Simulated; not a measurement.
# MoCH₃ (doublet): PBE, r2SCAN, PBE0, B3LYP, wB97M-V, B2PLYP over vertical spin and charge gaps, def2-SVP

How well do these functionals follow the top wave-function level for MoCH₃ (doublet) over vertical spin and charge gaps?

Program: an electronic-structure code, Gaussian basis. Level of theory: def2-SVP, all electrons in the functionals, frozen cores in the correlation of double hybrids and RPA. These are calculated values, not measurements.

The runs, in order: PBE, r2SCAN, PBE0, B3LYP, wB97M-V, B2PLYP, at charge 0, doublet; charge 0, quartet; charge 1, singlet; charge 1, triplet.

8 further runs of the same task are left out: 2 for a known fault of the program, 1 that didn't finish, 5 set aside as unsound or not needed.

## Step 1: What is computed

The geometry is a PBE0/def2-TZVP stationary point (not a proven minimum). No spin-orbit coupling is included. Elements past krypton take def2 core potentials.

5 atoms, charge 0, spin multiplicity 2.

Atoms are counted from 1 here; the program's logs count them from 0.

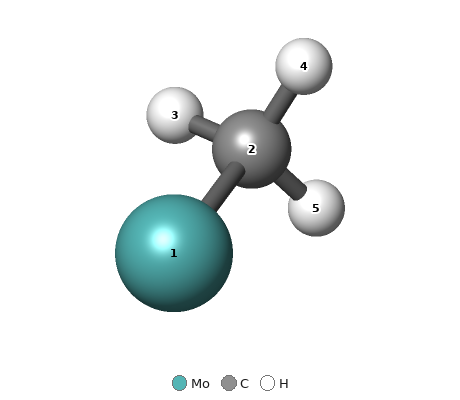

The geometry (molybdenum teal, carbon grey, hydrogen white); atoms are numbered from 1 in the order of the file.

No dispersion term is added; wB97M-V holds VV10 nonlocal correlation. B3LYP takes the VWN-RPA correlation.

The geometry shown and the zero of energy belong to the point charge 0, doublet. The yardstick, RCCSD(T), and other wave-function levels (R restricted, U unrestricted, valence and pair active spaces) come from earlier runs.

## Step 2: PBE, charge 0, doublet

Contents of in.yaml:

```yaml
crystal:
  periodic: [false, false, false]
  atoms:
    - {symbol: Mo, position_ang: [-0.000004, 0.000000, 0.292534]}
    - {symbol: C, position_ang: [0.001728, 0.000000, -1.790499]}
    - {symbol: H, position_ang: [-1.034283, -0.000008, -2.153958]}
    - {symbol: H, position_ang: [0.507051, 0.893370, -2.177478]}
    - {symbol: H, position_ang: [0.507064, -0.893362, -2.177478]}
basis:
  gaussian: {orbitals: def2-SVP}
magnetization: {spin_polarized: true, initial_magnetization: 1}
hamiltonian: {xc: {name: PBE}}
output: {orbitals: {seedname: orbitals}}
```

Command:

```console
$ dft run in.yaml --threads 1 --pin off --events-out ev --progress --plain --max-ram 4096MiB --backend cpu
```

What it wrote (excerpt; [...] marks lines left out):

```text
Functional definition: PBE
  name "PBE"
  cite "Perdew, Burke & Ernzerhof, Phys. Rev. Lett. 77, 3865 (1996) doi:10.1103/PhysRevLett.77.3865"
  parent pbe
[...]
635 factors; their error is unknown
[...]
mean field -2935.27430645 eV, -107.8693411618 hartree, gradient 1.5e-6 eV, S^2 2.708019; 28 other end points of the search recorded, 0 dependent functions left out
reference -2935.27434722 eV, -107.8693426599 hartree; 12, 11 occupied and 48, 49 virtual orbitals, 635 factors
Total energy: -2935.27434722 eV, -107.8693426599 hartree
```

Run time: 88 s. Hardware: 1 thread of AMD EPYC 7R13, shared host.

From the report: ⟨S²⟩ of the determinant 2.708 (pure doublet: 0.75). The determinant is far from a pure spin state, so its energy mixes those of several spin states (harmless only where they are near-degenerate, as at dissociation).

## Step 3: PBE, charge 0, quartet

in.yaml: that of step 2 with these lines changed.

```diff
@@ -10,3 +10,3 @@
   gaussian: {orbitals: def2-SVP}
-magnetization: {spin_polarized: true, initial_magnetization: 1}
+magnetization: {spin_polarized: true, initial_magnetization: 3}
 hamiltonian: {xc: {name: PBE}}
```

The command is unchanged.

What it wrote (excerpt; [...] marks lines left out):

```text
Functional definition: PBE
  name "PBE"
  cite "Perdew, Burke & Ernzerhof, Phys. Rev. Lett. 77, 3865 (1996) doi:10.1103/PhysRevLett.77.3865"
  parent pbe
[...]
635 factors; their error is unknown
[...]
mean field -2935.86142509 eV, -107.8909173738 hartree, gradient 2.0e-6 eV, S^2 4.686734; 17 other end points of the search recorded, 0 dependent functions left out
reference -2935.86146728 eV, -107.8909189240 hartree; 13, 10 occupied and 47, 50 virtual orbitals, 635 factors
Total energy: -2935.86146728 eV, -107.8909189240 hartree
```

Wall time 35 s (1 thread of AMD EPYC 7R13, shared host).

From the report: ⟨S²⟩ of the determinant 4.687 (pure quartet: 3.75). The determinant is far from a pure spin state, so its energy mixes those of several spin states (harmless only where they are near-degenerate, as at dissociation).

From charge 0, doublet: -56.6 kJ/mol.

## Step 4: PBE, charge 1, singlet

in.yaml: that of step 3 with these lines changed.

```diff
@@ -10,3 +10,4 @@
   gaussian: {orbitals: def2-SVP}
-magnetization: {spin_polarized: true, initial_magnetization: 3}
+total_charge: 1
+magnetization: {spin_polarized: true, initial_magnetization: 0}
 hamiltonian: {xc: {name: PBE}}
```

Launched as before.

What it wrote (excerpt; [...] marks lines left out):

```text
Functional definition: PBE
  name "PBE"
  cite "Perdew, Burke & Ernzerhof, Phys. Rev. Lett. 77, 3865 (1996) doi:10.1103/PhysRevLett.77.3865"
  parent pbe
[...]
635 factors; their error is unknown
[...]
mean field -2928.00421810 eV, -107.6021703425 hartree, gradient 1.6e-6 eV, S^2 1.976771; 23 other end points of the search recorded, 0 dependent functions left out
reference -2928.00425903 eV, -107.6021718469 hartree; 11, 11 occupied and 49, 49 virtual orbitals, 635 factors
Total energy: -2928.00425903 eV, -107.6021718469 hartree
```

It took 73 s on 1 thread of AMD EPYC 7R13, shared host.

From the report: ⟨S²⟩ of the determinant 1.977 (pure singlet: 0.00). The determinant is far from a pure spin state, so its energy mixes those of several spin states (harmless only where they are near-degenerate, as at dissociation).

From charge 0, doublet: +701.5 kJ/mol.

## Step 5: PBE, charge 1, triplet

in.yaml: that of step 4 with these lines changed.

```diff
@@ -11,3 +11,3 @@
 total_charge: 1
-magnetization: {spin_polarized: true, initial_magnetization: 0}
+magnetization: {spin_polarized: true, initial_magnetization: 2}
 hamiltonian: {xc: {name: PBE}}
```

Launched as before.

What it wrote (excerpt; [...] marks lines left out):

```text
Functional definition: PBE
  name "PBE"
  cite "Perdew, Burke & Ernzerhof, Phys. Rev. Lett. 77, 3865 (1996) doi:10.1103/PhysRevLett.77.3865"
  parent pbe
[...]
635 factors; their error is unknown
[...]
mean field -2928.33355749 eV, -107.6142733420 hartree, gradient 6.2e-6 eV, S^2 2.995923; 16 other end points of the search recorded, 0 dependent functions left out
reference -2928.33359971 eV, -107.6142748934 hartree; 12, 10 occupied and 48, 50 virtual orbitals, 635 factors
Total energy: -2928.33359971 eV, -107.6142748934 hartree
```

Run time: 48 s. Hardware: 1 thread of AMD EPYC 7R13, shared host.

From the report: ⟨S²⟩ of the determinant 2.996 (pure triplet: 2.00). The determinant is far from a pure spin state, so its energy mixes those of several spin states (harmless only where they are near-degenerate, as at dissociation).

From charge 0, doublet: +669.7 kJ/mol.

## Step 6: r2SCAN, charge 0, doublet

in.yaml: that of step 5 with these lines changed.

```diff
@@ -10,5 +10,3 @@
   gaussian: {orbitals: def2-SVP}
-total_charge: 1
-magnetization: {spin_polarized: true, initial_magnetization: 2}
-hamiltonian: {xc: {name: PBE}}
-output: {orbitals: {seedname: orbitals}}
+magnetization: {spin_polarized: true, initial_magnetization: 1}
+hamiltonian: {xc: {name: r2SCAN}}
```

The command is unchanged.

What it wrote (excerpt; [...] marks lines left out):

```text
Functional definition: r2SCAN
  name "r2SCAN"
  cite "Furness, Kaplan, Ning, Perdew & Sun, J. Phys. Chem. Lett. 11, 8208 (2020) doi:10.1021/acs.jpclett.0c02405"
  cite "Furness, Kaplan, Ning, Perdew & Sun, J. Phys. Chem. Lett. 11, 9248 (2020) doi:10.1021/acs.jpclett.0c03077"
  parent r2scan
[...]
635 factors; their error is unknown
[...]
mean field -2936.61546641 eV, -107.9186278813 hartree, gradient 2.1e-6 eV, S^2 2.700953; 11 other end points of the search recorded, 0 dependent functions left out
reference -2936.61548975 eV, -107.9186287387 hartree; 12, 11 occupied and 48, 49 virtual orbitals, 635 factors
Total energy: -2936.61548975 eV, -107.9186287387 hartree
```

Run time: 2.4 min. Hardware: 1 thread of AMD EPYC 7R13, shared host.

From the report: ⟨S²⟩ of the determinant 2.701 (pure doublet: 0.75). The determinant is far from a pure spin state, so its energy mixes those of several spin states (harmless only where they are near-degenerate, as at dissociation).

## Step 7: r2SCAN, charge 0, quartet

in.yaml: that of step 6 with these lines changed.

```diff
@@ -10,3 +10,3 @@
   gaussian: {orbitals: def2-SVP}
-magnetization: {spin_polarized: true, initial_magnetization: 1}
+magnetization: {spin_polarized: true, initial_magnetization: 3}
 hamiltonian: {xc: {name: r2SCAN}}
```

Same command.

What it wrote (excerpt; [...] marks lines left out):

```text
Functional definition: r2SCAN
  name "r2SCAN"
  cite "Furness, Kaplan, Ning, Perdew & Sun, J. Phys. Chem. Lett. 11, 8208 (2020) doi:10.1021/acs.jpclett.0c02405"
  cite "Furness, Kaplan, Ning, Perdew & Sun, J. Phys. Chem. Lett. 11, 9248 (2020) doi:10.1021/acs.jpclett.0c03077"
  parent r2scan
[...]
635 factors; their error is unknown
[...]
mean field -2937.27357496 eV, -107.9428129241 hartree, gradient 2.3e-6 eV, S^2 4.712426; 18 other end points of the search recorded, 0 dependent functions left out
reference -2937.27359892 eV, -107.9428138048 hartree; 13, 10 occupied and 47, 50 virtual orbitals, 635 factors
Total energy: -2937.27359892 eV, -107.9428138048 hartree
```

Wall time 63 s (1 thread of AMD EPYC 7R13, shared host).

From the report: ⟨S²⟩ of the determinant 4.712 (pure quartet: 3.75). The determinant is far from a pure spin state, so its energy mixes those of several spin states (harmless only where they are near-degenerate, as at dissociation).

From charge 0, doublet: -63.5 kJ/mol.

## Step 8: r2SCAN, charge 1, singlet

in.yaml: that of step 7 with these lines changed.

```diff
@@ -10,3 +10,4 @@
   gaussian: {orbitals: def2-SVP}
-magnetization: {spin_polarized: true, initial_magnetization: 3}
+total_charge: 1
+magnetization: {spin_polarized: true, initial_magnetization: 0}
 hamiltonian: {xc: {name: r2SCAN}}
```

The command is unchanged.

What it wrote (excerpt; [...] marks lines left out):

```text
Functional definition: r2SCAN
  name "r2SCAN"
  cite "Furness, Kaplan, Ning, Perdew & Sun, J. Phys. Chem. Lett. 11, 8208 (2020) doi:10.1021/acs.jpclett.0c02405"
  cite "Furness, Kaplan, Ning, Perdew & Sun, J. Phys. Chem. Lett. 11, 9248 (2020) doi:10.1021/acs.jpclett.0c03077"
  parent r2scan
[...]
635 factors; their error is unknown
[...]
mean field -2929.31923489 eV, -107.6504963183 hartree, gradient 3.8e-6 eV, S^2 1.989511; 9 other end points of the search recorded, 0 dependent functions left out
reference -2929.31924850 eV, -107.6504968184 hartree; 11, 11 occupied and 49, 49 virtual orbitals, 635 factors
Total energy: -2929.31924850 eV, -107.6504968184 hartree
```

It took 2 min on 1 thread of AMD EPYC 7R13, shared host.

From the report: ⟨S²⟩ of the determinant 1.990 (pure singlet: 0.00). The determinant is far from a pure spin state, so its energy mixes those of several spin states (harmless only where they are near-degenerate, as at dissociation).

From charge 0, doublet: +704.0 kJ/mol.

## Step 9: r2SCAN, charge 1, triplet

in.yaml: that of step 8 with these lines changed.

```diff
@@ -11,3 +11,3 @@
 total_charge: 1
-magnetization: {spin_polarized: true, initial_magnetization: 0}
+magnetization: {spin_polarized: true, initial_magnetization: 2}
 hamiltonian: {xc: {name: r2SCAN}}
```

Launched as before.

What it wrote (excerpt; [...] marks lines left out):

```text
Functional definition: r2SCAN
  name "r2SCAN"
  cite "Furness, Kaplan, Ning, Perdew & Sun, J. Phys. Chem. Lett. 11, 8208 (2020) doi:10.1021/acs.jpclett.0c02405"
  cite "Furness, Kaplan, Ning, Perdew & Sun, J. Phys. Chem. Lett. 11, 9248 (2020) doi:10.1021/acs.jpclett.0c03077"
  parent r2scan
[...]
635 factors; their error is unknown
[...]
mean field -2929.66090651 eV, -107.6630525189 hartree, gradient 3.0e-6 eV, S^2 3.005754; 22 other end points of the search recorded, 0 dependent functions left out
reference -2929.66092020 eV, -107.6630530217 hartree; 12, 10 occupied and 48, 50 virtual orbitals, 635 factors
Total energy: -2929.66092020 eV, -107.6630530217 hartree
```

Wall time 3.1 min (1 thread of AMD EPYC 7R13, shared host).

From the report: ⟨S²⟩ of the determinant 3.006 (pure triplet: 2.00). The determinant is far from a pure spin state, so its energy mixes those of several spin states (harmless only where they are near-degenerate, as at dissociation).

From charge 0, doublet: +671.0 kJ/mol.

## Step 10: PBE0, charge 0, doublet

in.yaml: that of step 9 with these lines changed.

```diff
@@ -10,4 +10,4 @@
   gaussian: {orbitals: def2-SVP}
-total_charge: 1
-magnetization: {spin_polarized: true, initial_magnetization: 2}
-hamiltonian: {xc: {name: r2SCAN}}
+magnetization: {spin_polarized: true, initial_magnetization: 1}
+hamiltonian: {xc: {name: PBE0}}
+output: {orbitals: {seedname: orbitals}}
```

Same command.

What it wrote (excerpt; [...] marks lines left out):

```text
Functional definition: PBE0
  name "PBE0"
  cite "Adamo & Barone, J. Chem. Phys. 110, 6158 (1999) doi:10.1063/1.478522"
  cite "Perdew, Burke & Ernzerhof, Phys. Rev. Lett. 77, 3865 (1996) doi:10.1103/PhysRevLett.77.3865"
  parent pbe
[...]
674 factors; their error is unknown
[...]
mean field -2934.62863497 eV, -107.8456131724 hartree, gradient 5.6e-6 eV, S^2 2.703603; 13 other end points of the search recorded, 0 dependent functions left out
reference -2934.62866664 eV, -107.8456143363 hartree; 12, 11 occupied and 48, 49 virtual orbitals, 674 factors
Total energy: -2934.62866664 eV, -107.8456143363 hartree
```

It took 74 s on 1 thread of AMD EPYC 7R13, shared host.

From the report: ⟨S²⟩ of the determinant 2.704 (pure doublet: 0.75). The determinant is far from a pure spin state, so its energy mixes those of several spin states (harmless only where they are near-degenerate, as at dissociation).

## Step 11: PBE0, charge 0, quartet

in.yaml: that of step 10 with these lines changed.

```diff
@@ -10,3 +10,3 @@
   gaussian: {orbitals: def2-SVP}
-magnetization: {spin_polarized: true, initial_magnetization: 1}
+magnetization: {spin_polarized: true, initial_magnetization: 3}
 hamiltonian: {xc: {name: PBE0}}
```

Same command.

What it wrote (excerpt; [...] marks lines left out):

```text
Functional definition: PBE0
  name "PBE0"
  cite "Adamo & Barone, J. Chem. Phys. 110, 6158 (1999) doi:10.1063/1.478522"
  cite "Perdew, Burke & Ernzerhof, Phys. Rev. Lett. 77, 3865 (1996) doi:10.1103/PhysRevLett.77.3865"
  parent pbe
[...]
631 factors; integrals over basis functions are off by at most 1.1e-3 eV
[...]
mean field -2935.27798083 eV, -107.8694761925 hartree, gradient 2.8e-6 eV, S^2 4.706684; 12 other end points of the search recorded, 0 dependent functions left out
reference -2935.27801228 eV, -107.8694773485 hartree; 13, 10 occupied and 47, 50 virtual orbitals, 631 factors
Total energy: -2935.27801228 eV, -107.8694773485 hartree
```

Wall time 26 s (1 thread of AMD EPYC 7R13, shared host).

From the report: ⟨S²⟩ of the determinant 4.707 (pure quartet: 3.75). The determinant is far from a pure spin state, so its energy mixes those of several spin states (harmless only where they are near-degenerate, as at dissociation).

From charge 0, doublet: -62.7 kJ/mol.

## Step 12: PBE0, charge 1, singlet

in.yaml: that of step 11 with these lines changed.

```diff
@@ -10,3 +10,4 @@
   gaussian: {orbitals: def2-SVP}
-magnetization: {spin_polarized: true, initial_magnetization: 3}
+total_charge: 1
+magnetization: {spin_polarized: true, initial_magnetization: 0}
 hamiltonian: {xc: {name: PBE0}}
```

The command is unchanged.

What it wrote (excerpt; [...] marks lines left out):

```text
Functional definition: PBE0
  name "PBE0"
  cite "Adamo & Barone, J. Chem. Phys. 110, 6158 (1999) doi:10.1063/1.478522"
  cite "Perdew, Burke & Ernzerhof, Phys. Rev. Lett. 77, 3865 (1996) doi:10.1103/PhysRevLett.77.3865"
  parent pbe
[...]
674 factors; their error is unknown
[...]
mean field -2927.57872164 eV, -107.5865336361 hartree, gradient 8.6e-6 eV, S^2 1.986934; 10 other end points of the search recorded, 0 dependent functions left out
reference -2927.57875085 eV, -107.5865347098 hartree; 11, 11 occupied and 49, 49 virtual orbitals, 674 factors
Total energy: -2927.57875085 eV, -107.5865347098 hartree
```

It took 24 s on 1 thread of AMD EPYC 7R13, shared host.

From the report: ⟨S²⟩ of the determinant 1.987 (pure singlet: 0.00). The determinant is far from a pure spin state, so its energy mixes those of several spin states (harmless only where they are near-degenerate, as at dissociation).

From charge 0, doublet: +680.2 kJ/mol.

Orbitals, density, ELF and potential are computed afterwards from the orbital file.

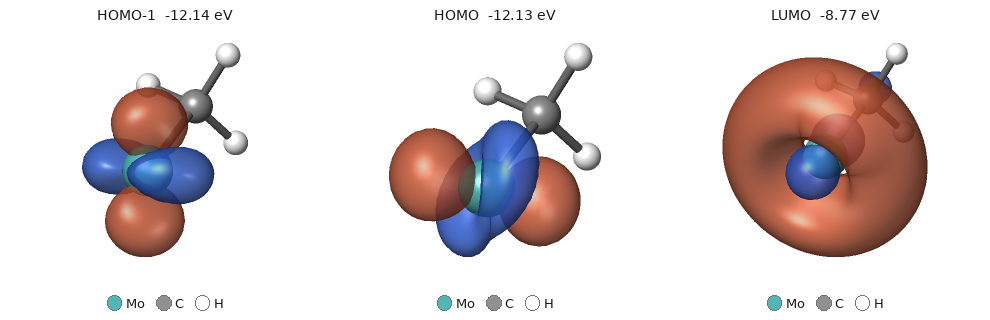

Frontier orbitals at PBE0/def2-SVP (alpha spin); each surface holds 70 % of the orbital's density, blue and red mark the sign.

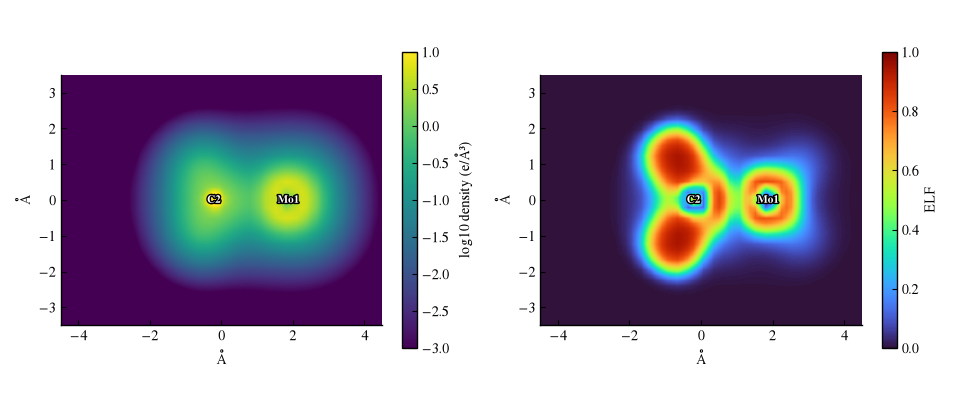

Density (left) and ELF (right) in a plane through or near 2 of the atoms.

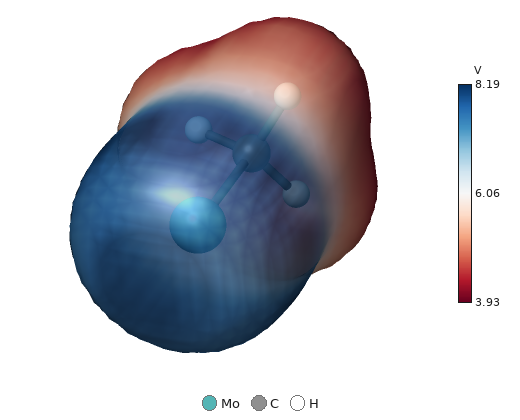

The potential that a unit positive charge feels on the 0.002 e/bohr³ surface, from 3.93 to 8.19 V.

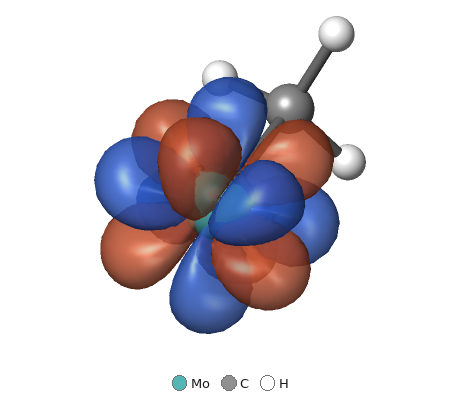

Spin density at ±0.05 e/Å³ (alpha excess blue, beta excess red).

## Step 13: PBE0, charge 1, triplet

in.yaml: that of step 12 with these lines changed.

```diff
@@ -11,3 +11,3 @@
 total_charge: 1
-magnetization: {spin_polarized: true, initial_magnetization: 0}
+magnetization: {spin_polarized: true, initial_magnetization: 2}
 hamiltonian: {xc: {name: PBE0}}
```

Same command.

What it wrote (excerpt; [...] marks lines left out):

```text
Functional definition: PBE0
  name "PBE0"
  cite "Adamo & Barone, J. Chem. Phys. 110, 6158 (1999) doi:10.1063/1.478522"
  cite "Perdew, Burke & Ernzerhof, Phys. Rev. Lett. 77, 3865 (1996) doi:10.1103/PhysRevLett.77.3865"
  parent pbe
[...]
674 factors; their error is unknown
[...]
mean field -2927.91456934 eV, -107.5988758114 hartree, gradient 2.4e-6 eV, S^2 3.004409; 13 other end points of the search recorded, 0 dependent functions left out
reference -2927.91459912 eV, -107.5988769059 hartree; 12, 10 occupied and 48, 50 virtual orbitals, 674 factors
Total energy: -2927.91459912 eV, -107.5988769059 hartree
```

Wall time 55 s (1 thread of AMD EPYC 7R13, shared host).

From the report: ⟨S²⟩ of the determinant 3.004 (pure triplet: 2.00). The determinant is far from a pure spin state, so its energy mixes those of several spin states (harmless only where they are near-degenerate, as at dissociation).

From charge 0, doublet: +647.8 kJ/mol.

## Step 14: B3LYP, charge 0, doublet

in.yaml: that of step 13 with these lines changed.

```diff
@@ -10,5 +10,3 @@
   gaussian: {orbitals: def2-SVP}
-total_charge: 1
-magnetization: {spin_polarized: true, initial_magnetization: 2}
-hamiltonian: {xc: {name: PBE0}}
-output: {orbitals: {seedname: orbitals}}
+magnetization: {spin_polarized: true, initial_magnetization: 1}
+hamiltonian: {xc: {name: B3LYP}}
```

The command is unchanged.

What it wrote (excerpt; [...] marks lines left out):

```text
Functional definition: B3LYP
  name "B3LYP"
  cite "Stephens, Devlin, Chabalowski & Frisch, J. Phys. Chem. 98, 11623 (1994) doi:10.1021/j100096a001"
  cite "Becke, Phys. Rev. A 38, 3098 (1988) doi:10.1103/PhysRevA.38.3098"
  cite "Lee, Yang & Parr, Phys. Rev. B 37, 785 (1988) doi:10.1103/PhysRevB.37.785"
  cite "Vosko, Wilk & Nusair, Can. J. Phys. 58, 1200 (1980) doi:10.1139/p80-159"
[...]
669 factors; their error is unknown
[...]
mean field -2937.08693859 eV, -107.9359541640 hartree, gradient 1.5e-6 eV, S^2 2.670223; 22 other end points of the search recorded, 0 dependent functions left out
reference -2937.08715016 eV, -107.9359619392 hartree; 12, 11 occupied and 48, 49 virtual orbitals, 669 factors
Total energy: -2937.08715016 eV, -107.9359619392 hartree
```

Wall time 79 s (1 thread of AMD EPYC 7R13, shared host).

From the report: ⟨S²⟩ of the determinant 2.670 (pure doublet: 0.75). The determinant is far from a pure spin state, so its energy mixes those of several spin states (harmless only where they are near-degenerate, as at dissociation).

## Step 15: B3LYP, charge 0, quartet

in.yaml: that of step 14 with these lines changed.

```diff
@@ -10,3 +10,3 @@
   gaussian: {orbitals: def2-SVP}
-magnetization: {spin_polarized: true, initial_magnetization: 1}
+magnetization: {spin_polarized: true, initial_magnetization: 3}
 hamiltonian: {xc: {name: B3LYP}}
```

Same command.

What it wrote (excerpt; [...] marks lines left out):

```text
Functional definition: B3LYP
  name "B3LYP"
  cite "Stephens, Devlin, Chabalowski & Frisch, J. Phys. Chem. 98, 11623 (1994) doi:10.1021/j100096a001"
  cite "Becke, Phys. Rev. A 38, 3098 (1988) doi:10.1103/PhysRevA.38.3098"
  cite "Lee, Yang & Parr, Phys. Rev. B 37, 785 (1988) doi:10.1103/PhysRevB.37.785"
  cite "Vosko, Wilk & Nusair, Can. J. Phys. 58, 1200 (1980) doi:10.1139/p80-159"
[...]
669 factors; their error is unknown
[...]
mean field -2937.64596017 eV, -107.9564978282 hartree, gradient 1.7e-6 eV, S^2 4.668659; 13 other end points of the search recorded, 0 dependent functions left out
reference -2937.64617221 eV, -107.9565056208 hartree; 13, 10 occupied and 47, 50 virtual orbitals, 669 factors
Total energy: -2937.64617221 eV, -107.9565056208 hartree
```

Wall time 24 s (1 thread of AMD EPYC 7R13, shared host).

From the report: ⟨S²⟩ of the determinant 4.669 (pure quartet: 3.75). The determinant is far from a pure spin state, so its energy mixes those of several spin states (harmless only where they are near-degenerate, as at dissociation).

From charge 0, doublet: -53.9 kJ/mol.

[end of part 1 of 2]
